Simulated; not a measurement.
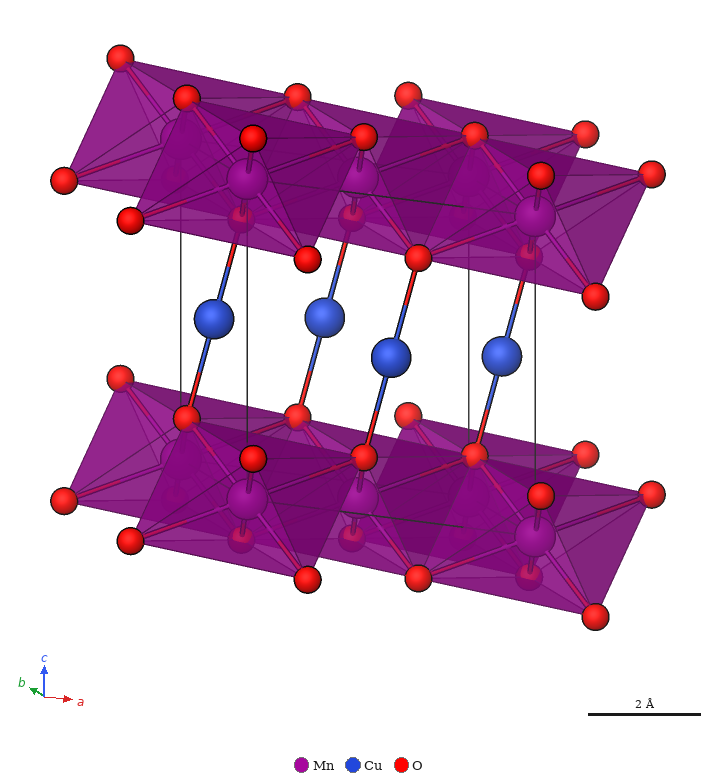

Fig. 1: The structure as given in the input (polyhedral view of the cell of the calculation, seen slightly off an axis; polyhedra are completed across the faces of the cell).

## Field-gradient calculation of MnCuO2

- system: MnCuO2 (C2/m, 8 atoms in the cell)
- method: DFT PBE+U, scalar-relativistic, plane waves, PAW, Ueff = 3.9 eV on Mn d; Ueff = 4 eV on Cu d, spin-polarised

The structure derives from a Materials Project entry. Figures and captions count atoms from 1; the log counts them from 0 in places.

Input file
```yaml
crystal:
  lattice:
    - [5.774328446, 0.0, 0.0556959131]
    - [0.0, 2.9354191785, 0.0]
    - [-1.4101613, 0.0, 5.768092742]
  atoms:
    - { symbol: Mn, position: [0.0, 0.0, 0.0], spin: 3.76 }
    - { symbol: Cu, position: [0.5, 0.0, 0.5], spin: -0.05 }
    - { symbol: O, position: [0.5946655007, 0.0, 0.8222774099] }
    - { symbol: O, position: [0.4053344993, 0.0, 0.1777225901] }
    - { symbol: Mn, position: [0.5, 0.5, 0.0], spin: -3.76 }
    - { symbol: Cu, position: [1.0, 0.5, 0.5], spin: 0.05 }
    - { symbol: O, position: [1.0946655018, 0.5, 0.8222774114] }
    - { symbol: O, position: [0.9053344982, 0.5, 0.1777225886] }
basis:
  ecutwfc: 420
  ecutrho_ratio: 4
kpoints:
  mp_grid: { grid: [4, 8, 4] }
hamiltonian:
  xc: pbe
  hubbard:
    sites:
      - { species: Mn, l: d, u_eff: 3.9 }
      - { species: Cu, l: d, u_eff: 4.0 }
  pseudopotentials: { kind: paw, frozen_core: stored }
scf:
  occupations: { method: gaussian, width: 0.05 }
  lower_state_search: "off"
output:
  forces: true
  stress: true
  eigenvalues: true
  populations: true
  hubbard: { sites: [{ species: Mn, l: d }, { species: Cu, l: d }] }
  efg:
    contact_densities: true
    quadrupole_moments_barn: { Mn: 0.33, O: -0.02558, Cu: -0.22 }
magnetization:
  spin_polarized: true
checkpoint:
  read: start.run
  write: ck
  compress: false
  write_wavefunctions: false
  write_every: 100000
```

Run as:
```bash
dft run input.yaml --threads 2 --pin off --max-ram 5120MiB --backend cpu --events-out ev --progress --plain --runs-dir out
```

What the program printed
```
Warning: checkpoint.read: spin seed differs: saved ff97ca327d24…, current 8fe38708032e…; the loaded state replaces the seed-built initial guess (but the starting_ns of a DFT+U solve that opens without the state's occupation matrices), so the run may converge into the producing seed's basin, or, where the symmetry group that follows from this deck's starting moments and starting_ns does not hold the saved magnetisation, lose that magnetisation at its first build. Where atoms have moved since the state was saved, this difference can also decide whether moments are moved with them. A self-consistent run of this deck without the state starts from its starting moments and, under a DFT+U term, its starting_ns
Mn: projections on atomic orbitals take those of the free atom [Ne] 3s2 3p6 3d5 4s2, of charge +0.00 (hamiltonian.pseudopotentials.projection_atoms); the dataset's partial waves leave at most 9.0e-7 of an orbital's norm unspanned inside its sphere
Cu: projections on atomic orbitals take those of the free atom [Ne] 3s2 3p6 3d10 4s1, of charge +0.00 (hamiltonian.pseudopotentials.projection_atoms); the dataset's partial waves leave at most 2.0e-6 of an orbital's norm unspanned inside its sphere
O: projections on atomic orbitals take those of the free atom [He] 2s2 2p4, of charge +0.00 (hamiltonian.pseudopotentials.projection_atoms); the dataset's partial waves leave at most 1.9e-8 of an orbital's norm unspanned inside its sphere
Engine: dft, x86_64-unknown-linux-gnu
Pseudopotentials: kind: paw
Pseudopotential: Mn, paw, valence charge 15, recommended cutoff 420 eV (normal), Mn.paw
Pseudopotential: Cu, paw, valence charge 19, recommended cutoff 420 eV (normal), Cu.paw
Pseudopotential: O, paw, valence charge 6, recommended cutoff 420 eV (normal), O.paw
Functional definition: PBE
  parameter kappa = 0.804
  parameter beta = 0.06672455060314922
  exchange = pbe_x(kappa = kappa, mu = beta*pi^2/3)
  correlation = pbe_c(beta = beta)
Crystal: 8 atoms, lattice volume = 98.000 Å³
Basis set: ecut = 420 eV, 1879 PW (Γ), exchange–correlation on 80×40×80 points (8 copies of the dense FFT grid, shifted against one another)
Bands: 60, of which v1, the nominal top of the filled ones, is band 46 counted from 1 (45 counted from 0)
Symmetry: 4 space group operations
Space group: P2/m (ITA 10), of the structure as read, at distance tolerance 4.6e-5 Å
Magnetic group: BNS 10.49 (UNI 56), of the structure as read, at distance tolerance 4.6e-5 Å
k-points: 50 of 128
Non-local potential: Mn, projectors of the file, l = 0: 3, l = 1: 2, l = 2: 3, l = 3: 1
Non-local potential: Cu, projectors of the file, l = 0: 3, l = 1: 2, l = 2: 3, l = 3: 1
Non-local potential: O, projectors of the file, l = 0: 2, l = 1: 2, l = 2: 1
PAW form: soft (Blöchl's): semilocal exchange-correlation on the pseudo side does not see the compensation charge
PAW one-centre angular grid: Mn, 590 points (default); XC on 64 Gauss nodes
PAW one-centre angular grid: Cu, 590 points (default); XC on 64 Gauss nodes
PAW one-centre angular grid: O, 110 points (default); XC on 64 Gauss nodes
Initial density: read from a saved state, or passed on in memory by an earlier SCF of this step, an earlier step, the calling program or the single point that the run made first
Stability of the state it starts from, as read at its close in the collinear treatment: not read negative (Ritz values of 1 − χ₀K, real part plus size of imaginary part, from 1.0 to 1.0, by its mixing steps under the symmetry group of the SCF that read it); its run was given moments
Starting moments: Σ|m| = 7.62 μB on 4 of 8 sites; this step starts from the density that it was given
Initial wavefunctions: pseudopotential atomic-orbital guess
Functional: x = pbe(κ = 0.804, μ = 0.2195149727645171), c = pbe(β = 0.06672455060314922)
the translation (0.5, 0.5, 0) carries every atom to within crystal.symmetry.tolerance of an atom of its element with the starting moment reversed, but both spin channels are solved: the run starts from a saved state that isn't shown to keep it, or this solve from the single point that its walk made first
iter 1 solved again at ethr=1.44e-7 eV; its pass at ethr=3.10e-3 eV (dr2=1.33e-4 eV) is discarded
SCF iter   1: F=—  HF=-23313.113377 eV  |F-HF|=—  |Δ(HF+E_count)|=         —  Δρ=3.57e-7 (↑3.46e-7 ↓3.57e-7)  dr2=3.12e-10  dr2_m=1.60e-11  M=0.000 μB ∫|m|=8.479 μB  β_m=0.30  ethr=1.44e-7  ⟨swp⟩=3.1  Hψ=36713  notcnv=0
eigensolver tolerance schedule: the retry pair's looser diagonalisation over-reported the residual by 425187.61 of it (diagonalisation noise at an unbounded share of the residual, at the tolerance the schedule requests for it); recorded, not acted on — ethr = c·dr2/N_el stays at c = 1.0e-1
preconditioner: auto → Resta (q_TF=auto, 2.700 Å⁻¹)  ε∞=7.6  [insulator: Δε(μ)=0.866 eV  Ē_g=11.313 eV  σ=0.050 eV  W_gap=1.00  n_scr=34 (ndim 8)  ℏωp=29.1 eV  f_vac=0.044  D(μ)=0.00/eV (n_scr^D=0)  ε∞_Penn≈7.6]
spin=Collinear: Resta preconditioning applied to the charge; magnetization (m = ρ↑ − ρ↓) channel mixes plain (no charge-response kernel on spin).
SCF iter   2: F=—  HF=-23313.113377 eV  |F-HF|=—  |Δ(HF+E_count)|=   6.62e-7  Δρ=1.68e-7 (↑1.68e-7 ↓1.65e-7)  dr2=5.61e-11  dr2_m=9.21e-13  M=0.000 μB ∫|m|=8.479 μB  β_m=0.26  ethr=1.00e-12  ⟨swp⟩=7.0  Hψ=22357  notcnv=0
SCF iter   3: F=-23313.113377 eV  HF=-23313.113377 eV  |F-HF|=7.28e-12  |Δ(HF+E_count)|=  7.28e-12  Δρ=9.12e-8 (↑9.11e-8 ↓9.12e-8)  dr2=1.65e-11  dr2_m=6.46e-13  M=0.000 μB ∫|m|=8.479 μB  ethr=1.00e-12  ⟨swp⟩=1.0  Hψ=12409  notcnv=0
SCF 1 converged in 3 iterations: F = -23313.113377 eV  dr2 = 1.65e-11
  greatest PAW one-centre occupation: 1.002 electrons in one spin orbital (limit 2), on the Mn atom at site 0 (counted from 0), in its partial waves of l = 1
SCF converged after 3 iterations
Magnetization: 0.0000 μB (46.0000 up, 46.0000 down)
Absolute magnetization: 8.4826 μB (∫|ρ↑−ρ↓|, with the PAW one-centre terms)
Spin contamination: 4.1626 ħ² per cell (⟨S²⟩ above its minimum at these occupations)
Per-site moments (μB) at R_I (Å): [(3.422512599417713, 0.8072641109016642), (0.020745428791365088, 0.7699211238974817), (0.08414259406715237, 0.7699211238974818), (0.08414259406715213, 0.7699211238974817), (-3.4225126029178727, 0.8072641120628153), (-0.020745427489991322, 0.7699211275736707), (-0.08414259573578806, 0.7699211275736707), (-0.08414259573578803, 0.769921127573671)]
Free energy (F): -23313.113377 eV
Harris-Foulkes:  -23313.113377 eV  (|F-HF|=7.28e-12)
Internal energy: -23313.113377 eV  (E = F + TS)
E sigma→0 (E₀):  -23313.113377 eV
Fermi energy:    9.536653 eV
--- Per-component energies (eV) ---
  E_band       = -1622.243205
  E_kinetic    = 1890.069446
  E_local      = -15681.561924  (includes V_loc(G=0)·N_el)
  E_nonlocal   = 1483.023832
  E_hartree    = 6646.823144
  E_xc         = -692.011522
  E_vxc        = -885.773786  (∫ρ·V_xc dr)
  E_hubbard    = 3.879961  (on-site DFT+U / exact-exchange correction)
  E_vhub       = -50.854826  (the Hubbard potential's part of the band-sum identity)
  E_paw        = -6574.838882  (= ΣΔE_a)
  E_vpaw       = -1670.802072  (= ΣTr[D̂ρ^β])
  E_aug_tail   = 0.010273  (compensation charges beyond the density's cutoff)
  E_ewald      = -10388.507704
  E_smearing   = -0.000000  (= −TS)
  E_closure    = 0.000000  (closes the sum)
  Σ components = -23313.113377   (vs F -23313.113377, Δ=0.00e0)
--- Forces (eV/Å), atoms counted from 1 ---
  atom   1  Mn    -0.00000000     0.00000000    -0.00000000
  atom   2  Cu     0.00000000     0.00000000     0.00000000
  atom   3  O     -0.00023520    -0.00000000    -0.00228601
  atom   4  O      0.00023520     0.00000000     0.00228601
  atom   5  Mn     0.00000000     0.00000000     0.00000000
  atom   6  Cu     0.00000000     0.00000000     0.00000000
  atom   7  O     -0.00023519    -0.00000000    -0.00228620
  atom   8  O      0.00023519     0.00000000     0.00228620
  max |Σ_I F_I| component: 8.67e-19 eV/Å
--- Stress (GPa, compression-positive) ---
        0.013070       0.000000      -0.005923
        0.000000      -0.024306       0.000000
       -0.005922       0.000000      -0.002293
  P = ⅓ Tr σ = -0.0045 GPa (-0.045 kbar)
--- PAW observables at the nuclei: V_zz in 10²¹ V/m², potentials from the cell's mean, atoms counted from 1 ---
  atom   1  Mn V_zz =    -2.321318   η = 0.9979   by run symmetry: allowed   C_q = -18.5226 MHz
            electrostatic potential = -3027.518351 V   contact ρ = 87792.437432 e/Å³   contact ρ_s (e/Å³): all electrons -1.841811, valence +6.502566
  atom   2  Cu V_zz =    -8.002876   η = 0.1728   by run symmetry: allowed   C_q = +42.5719 MHz
            electrostatic potential = -3756.644744 V   contact ρ = 147552.439846 e/Å³   contact ρ_s (e/Å³): all electrons -0.781756, valence -0.703200
  atom   3  O  V_zz =    -4.152425   η = 0.7419   by run symmetry: allowed   C_q = +2.5684 MHz
            electrostatic potential = -623.456627 V   contact ρ = 2156.971090 e/Å³   contact ρ_s (e/Å³): all electrons +0.455407, valence +0.580143
  atom   4  O  V_zz =    -4.152425   η = 0.7419   by run symmetry: allowed   C_q = +2.5684 MHz
            electrostatic potential = -623.456627 V   contact ρ = 2156.971090 e/Å³   contact ρ_s (e/Å³): all electrons +0.455407, valence +0.580143
  atom   5  Mn V_zz =    -2.321318   η = 0.9979   by run symmetry: allowed   C_q = -18.5226 MHz
            electrostatic potential = -3027.518351 V   contact ρ = 87792.437432 e/Å³   contact ρ_s (e/Å³): all electrons +1.841811, valence -6.502566
  atom   6  Cu V_zz =    -8.002875   η = 0.1728   by run symmetry: allowed   C_q = +42.5719 MHz
            electrostatic potential = -3756.644744 V   contact ρ = 147552.439845 e/Å³   contact ρ_s (e/Å³): all electrons +0.781756, valence +0.703200
  atom   7  O  V_zz =    -4.152425   η = 0.7419   by run symmetry: allowed   C_q = +2.5684 MHz
            electrostatic potential = -623.456628 V   contact ρ = 2156.971090 e/Å³   contact ρ_s (e/Å³): all electrons -0.455407, valence -0.580143
  atom   8  O  V_zz =    -4.152425   η = 0.7419   by run symmetry: allowed   C_q = +2.5684 MHz
            electrostatic potential = -623.456628 V   contact ρ = 2156.971090 e/Å³   contact ρ_s (e/Å³): all electrons -0.455407, valence -0.580143
--- Band table (eV; the first three rows and the last of 100) ---
  k-point 0 ↑: bands = ["-101.1646", "-101.1359", "-72.5237", "-68.1783", "-58.6537", "-58.6152", "-58.5530", "-58.5249", "-58.5002", "-58.4832", "-41.2976", "-41.2473", "-41.1008", "-37.2495", "-37.2061", "-36.4244", "-9.6975", "-9.0332", "-8.4985", "-8.3329", "1.7000", "2.4728", "3.8034", "3.9318", "3.9528", "4.2404", "4.6374", "5.0777", "5.3316", "5.8128", "6.0722", "6.2531", "6.3365", "6.3838", "6.5304", "6.5949", "6.6005", "6.7955", "6.9744", "7.1093", "7.2369", "7.2675", "7.4172", "7.5506", "8.3697", "9.0061", "11.3771", "11.3946", "12.4759", "12.7941", "12.9332", "13.0649", "13.5780", "13.7981", "15.5368", "16.0067", "17.7275", "18.7607", "20.7559", "21.5301"]
  k-point 1 ↑: bands = ["-101.1646", "-101.1359", "-72.5236", "-68.1781", "-58.6537", "-58.6153", "-58.5530", "-58.5249", "-58.5002", "-58.4832", "-41.2976", "-41.2473", "-41.1009", "-37.2496", "-37.2062", "-36.4244", "-9.6276", "-8.9700", "-8.5757", "-8.4308", "1.9201", "2.7205", "3.6564", "3.8989", "3.9927", "4.4002", "4.7000", "4.9945", "5.3964", "5.5889", "5.8302", "5.9426", "6.0781", "6.1097", "6.2594", "6.4253", "6.4809", "6.7688", "6.7963", "7.1092", "7.6015", "7.7332", "7.9049", "7.9192", "8.3980", "8.8807", "11.2552", "11.9377", "12.3466", "12.8634", "12.9261", "13.1359", "13.5453", "13.7282", "15.3090", "15.5931", "17.7086", "19.1323", "20.4093", "20.9119"]
  k-point 2 ↑: bands = ["-101.1647", "-101.1358", "-72.5234", "-68.1780", "-58.6537", "-58.6153", "-58.5530", "-58.5249", "-58.5002", "-58.4833", "-41.2977", "-41.2473", "-41.1009", "-37.2497", "-37.2062", "-36.4245", "-9.5443", "-8.8685", "-8.6886", "-8.5436", "2.1746", "3.0866", "3.4616", "3.9618", "4.0620", "4.5717", "4.7700", "4.8088", "4.8401", "5.5922", "5.6633", "5.7102", "5.9317", "6.0543", "6.0668", "6.0826", "6.4819", "6.7955", "7.1091", "7.1869", "7.5565", "7.8787", "8.2361", "8.4120", "8.4424", "8.6480", "11.1193", "12.0880", "12.7864", "12.9196", "13.1290", "13.1624", "13.3832", "13.6569", "14.9208", "15.0730", "17.8152", "19.4792", "19.9204", "21.2744"]
  k-point 49 ↓: bands = ["-101.1641", "-101.1353", "-72.5177", "-68.1708", "-58.6530", "-58.6145", "-58.5630", "-58.5350", "-58.4992", "-58.4827", "-41.3273", "-41.2856", "-41.0948", "-37.3059", "-37.2325", "-36.4167", "-8.6636", "-8.6075", "-8.5685", "-8.4574", "2.4441", "2.5835", "3.5621", "3.8328", "4.3370", "4.4458", "4.5449", "4.5545", "4.9563", "5.3859", "5.6452", "5.6562", "6.0424", "6.2075", "6.2639", "6.4036", "6.4716", "6.4930", "7.1306", "7.1365", "7.1641", "7.2377", "7.5459", "8.6307", "8.9151", "8.9864", "10.6383", "12.6060", "12.8840", "13.0206", "13.2523", "13.2532", "13.3498", "13.6047", "16.5587", "16.6421", "17.9613", "18.2500", "20.2758", "20.9376"]
Occupation matrices written to [file]
--- Löwdin populations: 8 sites ---
  site symbol       q [e]    m [muB]
     0     Mn     13.5677     3.9526
     1     Cu     18.4461     0.0078
     2      O      6.9018     0.0869
     3      O      6.9018     0.0869
     4     Mn     13.5677    -3.9526
     5     Cu     18.4461    -0.0078
     6      O      6.9018    -0.0869
     7      O      6.9018    -0.0869
  spilling = 0.003968 (of n_electrons = 92.000000)
--- Occupation matrices: 4 shells (run DFT+U table (all-electron-ortho-atomic); ε = 9.61e-5) ---
  Mn0 d_3D: site group C2h (2/m)
  Mn0 d_3D up     Tr n = 4.4906  λ = 0.516 0.984 0.996 0.997 0.998  [yz 0.65 Bg(1.00) | xz 0.59 Ag(1.00) | x2-y2 0.36 Ag(1.00) | xy 0.65 Bg(1.00) | z2 0.69 Ag(1.00)]
  Mn0 d_3D dn     Tr n = 0.5596  λ = 0.049 0.060 0.071 0.127 0.253  [z2 0.89 Ag(1.00) | xy 0.67 Bg(1.00) | xz 0.48 Ag(1.00) | x2-y2 0.54 Ag(1.00) | yz 0.67 Bg(1.00)]
  Cu1 d_3D: site group C2h (2/m)
  Cu1 d_3D up     Tr n = 4.8745  λ = 0.890 0.995 0.996 0.997 0.997  [z2 1.00 Ag(1.00) | yz 1.00 Bg(1.00) | xz 0.86 Ag(1.00) | x2-y2 0.87 Ag(1.00) | xy 1.00 Bg(1.00)]
  Cu1 d_3D dn     Tr n = 4.8553  λ = 0.887 0.984 0.991 0.996 0.998  [z2 0.99 Ag(1.00) | yz 0.98 Bg(1.00) | xz 0.99 Ag(1.00) | x2-y2 1.00 Ag(1.00) | xy 0.98 Bg(1.00)]
  Mn4 d_3D: site group C2h (2/m)
  Mn4 d_3D up     Tr n = 0.5596  λ = 0.049 0.060 0.071 0.127 0.253  [z2 0.89 Ag(1.00) | xy 0.67 Bg(1.00) | xz 0.48 Ag(1.00) | x2-y2 0.54 Ag(1.00) | yz 0.67 Bg(1.00)]
  Mn4 d_3D dn     Tr n = 4.4906  λ = 0.516 0.984 0.996 0.997 0.998  [yz 0.65 Bg(1.00) | xz 0.59 Ag(1.00) | x2-y2 0.36 Ag(1.00) | xy 0.65 Bg(1.00) | z2 0.69 Ag(1.00)]
  Cu5 d_3D: site group C2h (2/m)
  Cu5 d_3D up     Tr n = 4.8553  λ = 0.887 0.984 0.991 0.996 0.998  [z2 0.99 Ag(1.00) | yz 0.98 Bg(1.00) | xz 0.99 Ag(1.00) | x2-y2 1.00 Ag(1.00) | xy 0.98 Bg(1.00)]
  Cu5 d_3D dn     Tr n = 4.8745  λ = 0.890 0.995 0.996 0.997 0.997  [z2 1.00 Ag(1.00) | yz 1.00 Bg(1.00) | xz 0.86 Ag(1.00) | x2-y2 0.87 Ag(1.00) | xy 1.00 Bg(1.00)]
  Tr n, λ and their labels are of the run-group-symmetrised matrices; stabiliser: 8 of 16 elements of G0×{1,Θ} (closed), max defect 7.3e-9 at τ = 2.0e-5
```

File populations.tsv
```
# site	symbol	l	j	q_up	q_dn
# orbitals = lowdin
# n_electrons = 92.000000
# spilling = 0.003968
# projection_atom_Mn: [Ne] 3s2 3p6 3d5 4s2
# projection_atom_Cu: [Ne] 3s2 3p6 3d10 4s1
# projection_atom_O: [He] 2s2 2p4
0	Mn	0_3S	-	0.999532	0.999610
0	Mn	0_4S	-	0.244675	0.202945
0	Mn	1_3P	-	2.998365	2.998561
0	Mn	2_3D	-	4.517609	0.606439
1	Cu	0_3S	-	0.999109	0.999094
1	Cu	0_4S	-	0.350776	0.362071
1	Cu	1_3P	-	2.999453	2.999397
1	Cu	2_3D	-	4.877620	4.858589
2	O	0_2S	-	0.907519	0.904182
2	O	1_2P	-	2.586864	2.503251
3	O	0_2S	-	0.907519	0.904182
3	O	1_2P	-	2.586864	2.503251
4	Mn	0_3S	-	0.999610	0.999532
4	Mn	0_4S	-	0.202945	0.244675
4	Mn	1_3P	-	2.998561	2.998365
4	Mn	2_3D	-	0.606439	4.517609
5	Cu	0_3S	-	0.999094	0.999109
5	Cu	0_4S	-	0.362071	0.350776
5	Cu	1_3P	-	2.999397	2.999453
5	Cu	2_3D	-	4.858589	4.877620
6	O	0_2S	-	0.904182	0.907519
6	O	1_2P	-	2.503251	2.586864
7	O	0_2S	-	0.904182	0.907519
7	O	1_2P	-	2.503251	2.586864
```

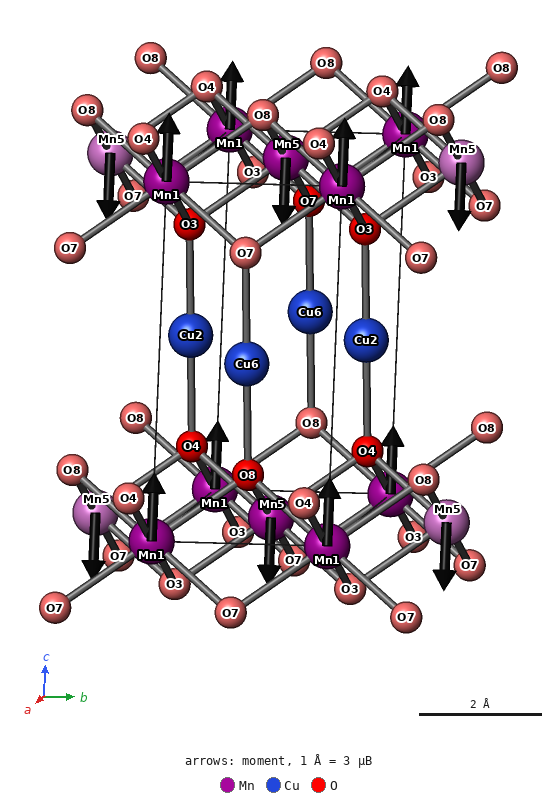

Fig. 2: Magnetic moments of the sites as black arrows (ball-and-stick view of the cell of the calculation, seen slightly off an axis; neighbours outside the cell are drawn fainter; atoms are numbered from 1 in the order of the input); small moments hardly show. The run is collinear, so the axis drawn is arbitrary. Site moments: Mn5 (−3.42 μB); Mn1 (3.42 μB); O7, O8 (−0.08 μB); O3, O4 (0.08 μB). They are counted near the atoms and needn't add up to the moment of the cell.

Summary

| quantity | value |
| --- | --- |
| outcome | converged |
| space group (tolerance 0.01 Å) | C2/m (12) |
| electrons treated | 92 |
| free energy | −23313.1134 eV |
| Fermi energy | 9.537 eV |
| gap on the k-point mesh | 0.87 eV |
| net moment of the cell | 0.00 μB |
| integrated absolute moment | 8.48 μB |
| pressure | 0.00 GPa |
| field gradient V_zz (10²¹ V/m²) | Mn −2.32, Cu −8.00, O −4.15, O −4.15, Mn −2.32, Cu −8.00, O −4.15, O −4.15 |
| largest force (length of the vector), held atoms and coordinates included | 0.002 eV/Å |
| hardware | 2 threads of Intel Xeon (Sapphire Rapids), 32 GiB of memory available, shared host |
| wall time | 17 s (CPU time 32 s) |
| peak memory | 0.88 GiB |

Warnings of the run: the state was not tested for a lower one.
